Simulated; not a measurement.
# Run report: CH5BFInS, molecular dynamics (part 1 of 2)

System: CH5BFInS.
Method: RKS r2SCAN/def2-SVP.

The geometry comes from this level: PBE0-D4/def2-TZVP. Figures and captions count atoms from 1; the log counts them from 0 in places.

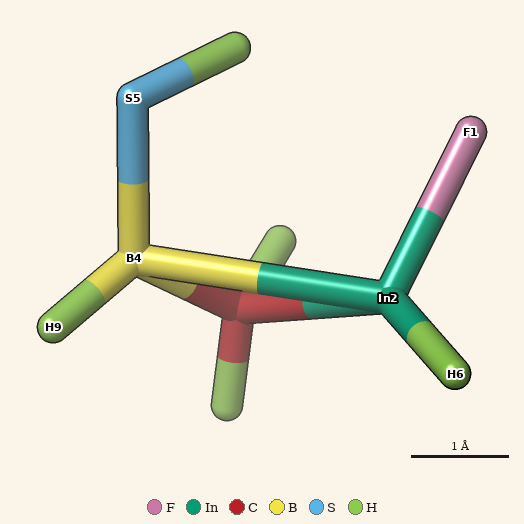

The starting structure (stick view, seen at a tilt; atoms are numbered from 1 in the order of the input). Sticks mark near contacts.

### Input file
```yaml
crystal:
  periodic: [false, false, false]
  atoms:
    - {symbol: F, position_ang: [-1.802033, -0.312399, 1.691299]}
    - {symbol: In, position_ang: [-1.442610, 0.503549, -0.067606]}
    - {symbol: C, position_ang: [0.138693, -0.780653, -0.811317]}
    - {symbol: B, position_ang: [1.251573, 0.178949, -0.402263]}
    - {symbol: S, position_ang: [1.628569, 0.604822, 1.310768]}
    - {symbol: H, position_ang: [-2.408161, 1.854199, -0.415853]}
    - {symbol: H, position_ang: [0.041206, -1.006034, -1.870741]}
    - {symbol: H, position_ang: [-0.039080, -1.651555, -0.177642]}
    - {symbol: H, position_ang: [1.845514, 0.852653, -1.192846]}
    - {symbol: H, position_ang: [0.786328, -0.243531, 1.936181]}
basis:
  gaussian: {orbitals: def2-SVP}
hamiltonian: {xc: {name: r2SCAN}}
md: {timestep: 1 fs, n_steps: 50, ensemble: nve, temperature: 700, initial_velocities: maxwell_boltzmann, seed: 344}
```

Run on 4 threads of Arm Neoverse V2, 23 GiB of memory available, shared host.

Launched with:
```bash
dft run in.yaml --threads 4 --pin off --events-out ev --progress --plain --max-ram 10444MiB
```

### Log
```
Functional definition: r2SCAN
  name "r2SCAN"
  cite "Furness, Kaplan, Ning, Perdew & Sun, J. Phys. Chem. Lett. 11, 8208 (2020) doi:10.1021/acs.jpclett.0c02405"
  cite "Furness, Kaplan, Ning, Perdew & Sun, J. Phys. Chem. Lett. 11, 9248 (2020) doi:10.1021/acs.jpclett.0c03077"
  parent r2scan
  parameter k0 = 0.174
  parameter k1 = 0.065
  parameter a1 = 4.9479
  exchange = r2scan_x(k0 = k0, k1 = k1, a1 = a1)
  correlation = r2scan_c
1271 factors; their error is unknown
mean field evaluation 1: about -20503.6199 eV, gradient 6.7e1 eV
mean field evaluation 2: about -20456.9783 eV, gradient 1.5e2 eV
mean field evaluation 4: about -20513.6934 eV, gradient 1.7e1 eV
mean field evaluation 8: about -20514.3276 eV, gradient 2.7e-1 eV
mean field evaluation 16: about -20514.2809 eV, gradient 1.8e-4 eV
mean field -20514.28089863 eV, -753.8859179455 hartree, gradient 5.2e-5 eV, S^2 0.000000; 0 other end points of the search recorded, 0 dependent functions left out
the calculation of the forces begins
reference -20514.28091400 eV, -753.8859185104 hartree; 31, 31 occupied and 80, 80 virtual orbitals, 1271 factors
md step     0: t =     0.00 fs  T =   700.0 K  F+E_penalty+E_count = -20514.28089863 eV  E_kin = 0.723856 eV  conserved = -20513.55704263 eV  (28 SCF iters)
these checks for a lower state are left out or cut short: starts, cluster_reference, orbital_swaps, neighbouring_geometries, increment
1271 factors; their error is unknown
mean field -20514.23411197 eV, -753.8841985676 hartree, gradient 1.7e-5 eV, S^2 0.000000; 0 other end points of the search recorded, 0 dependent functions left out
the calculation of the forces begins
reference -20514.23412734 eV, -753.8841991324 hartree; 31, 31 occupied and 80, 80 virtual orbitals, 1271 factors
md step     1: t =     1.00 fs  T =   657.8 K  F+E_penalty+E_count = -20514.23411197 eV  E_kin = 0.680201 eV  conserved = -20513.55391124 eV  (31 SCF iters)
[... from here on the SCF iterations and repeated set-up lines of each step are left out, up to the last step ...]
md step     2: t =     2.00 fs  T =   600.6 K  F+E_penalty+E_count = -20514.17154366 eV  E_kin = 0.621037 eV  conserved = -20513.55050651 eV  (31 SCF iters)
md step     3: t =     3.00 fs  T =   570.7 K  F+E_penalty+E_count = -20514.14148821 eV  E_kin = 0.590118 eV  conserved = -20513.55137038 eV  (30 SCF iters)
md step     4: t =     4.00 fs  T =   559.9 K  F+E_penalty+E_count = -20514.13333275 eV  E_kin = 0.578937 eV  conserved = -20513.55439608 eV  (31 SCF iters)
md step     5: t =     5.00 fs  T =   531.5 K  F+E_penalty+E_count = -20514.10467382 eV  E_kin = 0.549624 eV  conserved = -20513.55504964 eV  (31 SCF iters)
md step     6: t =     6.00 fs  T =   474.9 K  F+E_penalty+E_count = -20514.04429249 eV  E_kin = 0.491118 eV  conserved = -20513.55317424 eV  (31 SCF iters)
md step     7: t =     7.00 fs  T =   413.1 K  F+E_penalty+E_count = -20513.97836604 eV  E_kin = 0.427177 eV  conserved = -20513.55118859 eV  (30 SCF iters)
md step     8: t =     8.00 fs  T =   373.3 K  F+E_penalty+E_count = -20513.93664283 eV  E_kin = 0.386037 eV  conserved = -20513.55060619 eV  (30 SCF iters)
md step     9: t =     9.00 fs  T =   364.6 K  F+E_penalty+E_count = -20513.92845429 eV  E_kin = 0.377045 eV  conserved = -20513.55140921 eV  (32 SCF iters)
md step    10: t =    10.00 fs  T =   376.6 K  F+E_penalty+E_count = -20513.94207109 eV  E_kin = 0.389421 eV  conserved = -20513.55265047 eV  (31 SCF iters)
md step    11: t =    11.00 fs  T =   392.9 K  F+E_penalty+E_count = -20513.95946130 eV  E_kin = 0.406250 eV  conserved = -20513.55321143 eV  (31 SCF iters)
md step    12: t =    12.00 fs  T =   405.9 K  F+E_penalty+E_count = -20513.97281432 eV  E_kin = 0.419736 eV  conserved = -20513.55307859 eV  (32 SCF iters)
md step    13: t =    13.00 fs  T =   416.9 K  F+E_penalty+E_count = -20513.98435043 eV  E_kin = 0.431132 eV  conserved = -20513.55321888 eV  (31 SCF iters)
md step    14: t =    14.00 fs  T =   426.1 K  F+E_penalty+E_count = -20513.99382184 eV  E_kin = 0.440662 eV  conserved = -20513.55315979 eV  (31 SCF iters)
md step    15: t =    15.00 fs  T =   435.7 K  F+E_penalty+E_count = -20514.00312511 eV  E_kin = 0.450550 eV  conserved = -20513.55257488 eV  (32 SCF iters)
md step    16: t =    16.00 fs  T =   451.1 K  F+E_penalty+E_count = -20514.01925202 eV  E_kin = 0.466427 eV  conserved = -20513.55282483 eV  (32 SCF iters)
md step    17: t =    17.00 fs  T =   469.0 K  F+E_penalty+E_count = -20514.03854682 eV  E_kin = 0.484973 eV  conserved = -20513.55357346 eV  (31 SCF iters)
md step    18: t =    18.00 fs  T =   480.0 K  F+E_penalty+E_count = -20514.05012570 eV  E_kin = 0.496352 eV  conserved = -20513.55377320 eV  (31 SCF iters)
md step    19: t =    19.00 fs  T =   479.1 K  F+E_penalty+E_count = -20514.04918916 eV  E_kin = 0.495385 eV  conserved = -20513.55380386 eV  (30 SCF iters)
md step    20: t =    20.00 fs  T =   463.9 K  F+E_penalty+E_count = -20514.03367036 eV  E_kin = 0.479706 eV  conserved = -20513.55396429 eV  (31 SCF iters)
md step    21: t =    21.00 fs  T =   433.4 K  F+E_penalty+E_count = -20514.00159530 eV  E_kin = 0.448202 eV  conserved = -20513.55339366 eV  (32 SCF iters)
md step    22: t =    22.00 fs  T =   397.9 K  F+E_penalty+E_count = -20513.96301515 eV  E_kin = 0.411411 eV  conserved = -20513.55160464 eV  (33 SCF iters)
md step    23: t =    23.00 fs  T =   380.8 K  F+E_penalty+E_count = -20513.94436273 eV  E_kin = 0.393779 eV  conserved = -20513.55058346 eV  (31 SCF iters)
md step    24: t =    24.00 fs  T =   392.9 K  F+E_penalty+E_count = -20513.95891581 eV  E_kin = 0.406254 eV  conserved = -20513.55266222 eV  (31 SCF iters)
md step    25: t =    25.00 fs  T =   406.8 K  F+E_penalty+E_count = -20513.97646280 eV  E_kin = 0.420714 eV  conserved = -20513.55574879 eV  (32 SCF iters)
md step    26: t =    26.00 fs  T =   385.7 K  F+E_penalty+E_count = -20513.95428273 eV  E_kin = 0.398825 eV  conserved = -20513.55545731 eV  (33 SCF iters)
md step    27: t =    27.00 fs  T =   335.4 K  F+E_penalty+E_count = -20513.89850819 eV  E_kin = 0.346877 eV  conserved = -20513.55163156 eV  (32 SCF iters)
md step    28: t =    28.00 fs  T =   305.8 K  F+E_penalty+E_count = -20513.86526687 eV  E_kin = 0.316249 eV  conserved = -20513.54901748 eV  (31 SCF iters)
md step    29: t =    29.00 fs  T =   331.1 K  F+E_penalty+E_count = -20513.89301234 eV  E_kin = 0.342361 eV  conserved = -20513.55065124 eV  (32 SCF iters)
md step    30: t =    30.00 fs  T =   391.3 K  F+E_penalty+E_count = -20513.95863646 eV  E_kin = 0.404593 eV  conserved = -20513.55404334 eV  (31 SCF iters)
md step    31: t =    31.00 fs  T =   439.4 K  F+E_penalty+E_count = -20514.01027860 eV  E_kin = 0.454384 eV  conserved = -20513.55589491 eV  (31 SCF iters)
md step    32: t =    32.00 fs  T =   447.2 K  F+E_penalty+E_count = -20514.01759152 eV  E_kin = 0.462481 eV  conserved = -20513.55511039 eV  (31 SCF iters)
md step    33: t =    33.00 fs  T =   424.8 K  F+E_penalty+E_count = -20513.99160578 eV  E_kin = 0.439263 eV  conserved = -20513.55234256 eV  (31 SCF iters)
md step    34: t =    34.00 fs  T =   409.3 K  F+E_penalty+E_count = -20513.97342948 eV  E_kin = 0.423199 eV  conserved = -20513.55023006 eV  (31 SCF iters)
md step    35: t =    35.00 fs  T =   428.0 K  F+E_penalty+E_count = -20513.99374929 eV  E_kin = 0.442557 eV  conserved = -20513.55119199 eV  (31 SCF iters)
md step    36: t =    36.00 fs  T =   468.7 K  F+E_penalty+E_count = -20514.03864784 eV  E_kin = 0.484677 eV  conserved = -20513.55397115 eV  (32 SCF iters)
md step    37: t =    37.00 fs  T =   494.2 K  F+E_penalty+E_count = -20514.06684180 eV  E_kin = 0.511032 eV  conserved = -20513.55580994 eV  (32 SCF iters)
md step    38: t =    38.00 fs  T =   478.5 K  F+E_penalty+E_count = -20514.05038001 eV  E_kin = 0.494812 eV  conserved = -20513.55556751 eV  (30 SCF iters)
md step    39: t =    39.00 fs  T =   426.5 K  F+E_penalty+E_count = -20513.99430613 eV  E_kin = 0.440999 eV  conserved = -20513.55330733 eV  (31 SCF iters)
md step    40: t =    40.00 fs  T =   370.9 K  F+E_penalty+E_count = -20513.93425254 eV  E_kin = 0.383580 eV  conserved = -20513.55067281 eV  (31 SCF iters)
md step    41: t =    41.00 fs  T =   345.9 K  F+E_penalty+E_count = -20513.90856235 eV  E_kin = 0.357709 eV  conserved = -20513.55085365 eV  (31 SCF iters)
md step    42: t =    42.00 fs  T =   348.3 K  F+E_penalty+E_count = -20513.91401382 eV  E_kin = 0.360189 eV  conserved = -20513.55382520 eV  (31 SCF iters)
md step    43: t =    43.00 fs  T =   341.9 K  F+E_penalty+E_count = -20513.90871915 eV  E_kin = 0.353508 eV  conserved = -20513.55521090 eV  (31 SCF iters)
md step    44: t =    44.00 fs  T =   308.7 K  F+E_penalty+E_count = -20513.87246024 eV  E_kin = 0.319222 eV  conserved = -20513.55323803 eV  (32 SCF iters)
md step    45: t =    45.00 fs  T =   271.0 K  F+E_penalty+E_count = -20513.83153609 eV  E_kin = 0.280209 eV  conserved = -20513.55132717 eV  (32 SCF iters)
md step    46: t =    46.00 fs  T =   252.6 K  F+E_penalty+E_count = -20513.81294112 eV  E_kin = 0.261175 eV  conserved = -20513.55176605 eV  (31 SCF iters)
md step    47: t =    47.00 fs  T =   251.1 K  F+E_penalty+E_count = -20513.81209068 eV  E_kin = 0.259637 eV  conserved = -20513.55245376 eV  (32 SCF iters)
md step    48: t =    48.00 fs  T =   257.9 K  F+E_penalty+E_count = -20513.81880524 eV  E_kin = 0.266729 eV  conserved = -20513.55207592 eV  (31 SCF iters)
md step    49: t =    49.00 fs  T =   275.3 K  F+E_penalty+E_count = -20513.83664232 eV  E_kin = 0.284689 eV  conserved = -20513.55195338 eV  (32 SCF iters)
these checks for a lower state are left out or cut short: starts, cluster_reference, orbital_swaps, neighbouring_geometries, increment
1271 factors; their error is unknown
mean field -20513.86655306 eV, -753.8706910270 hartree, gradient 1.4e-5 eV, S^2 0.000000; 0 other end points of the search recorded, 0 dependent functions left out
the calculation of the forces begins
reference -20513.86656873 eV, -753.8706916026 hartree; 31, 31 occupied and 80, 80 virtual orbitals, 1271 factors
1271 factors; their error is unknown
mean field evaluation 416: about -20513.8577 eV, gradient 3.5e0 eV
mean field -20513.86655306 eV, -753.8706910270 hartree, gradient 1.4e-5 eV, S^2 0.000000; 1 other end points of the search recorded, 0 dependent functions left out
the calculation of the forces begins
reference -20513.86656873 eV, -753.8706916026 hartree; 31, 31 occupied and 80, 80 virtual orbitals, 1271 factors
md step    50: t =    50.00 fs  T =   303.2 K  F+E_penalty+E_count = -20513.86655306 eV  E_kin = 0.313578 eV  conserved = -20513.55297461 eV  (31 SCF iters)
```

Cost: the run behind this (10 atoms in its input) took 2.1 min of wall time on 4 threads of Arm Neoverse V2. The machine was shared, so the time is rough. The program was a development build.
